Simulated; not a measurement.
# The refractive index n and extinction coefficient k of LiBr

LiBr (space group Fm3̄m, No. 225); a = 5.501 Å. The response was computed with LDA, for independent particles, on a mesh of 10 × 10 × 10 k-points with the bands interpolated in between, with Gaussian lines of 0.17 eV full width. The curves follow from the dielectric function.

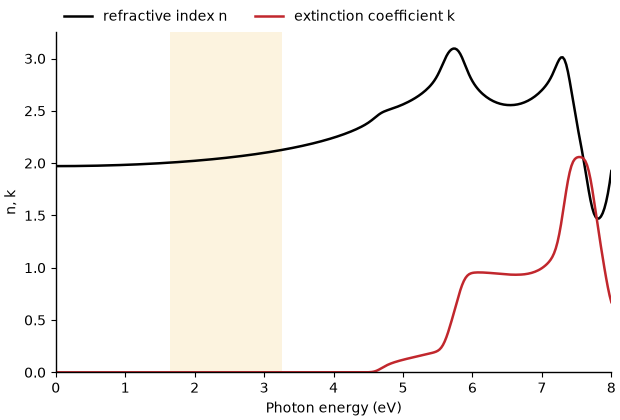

Far below the gap n is 1.97, and at 3 eV it has grown to 2.10. The smallest vertical gap is 4.64 eV. Visible light is shaded. All of it lies below the calculated gap, so a perfect crystal would be colourless at this level.

Excitons, which would raise the index near the gap, are left out. Local fields are left out too. LDA as a rule gives too small a gap, and with it too large a refractive index.

Cost of the run (SCF, optical response and bands, LDA, LiBr, 2 atoms, k-mesh 7×7×7, cutoff 420 eV, dense mesh 10×10×10): 2.8 s of wall time on 4 threads of Arm Neoverse V2, shared host.
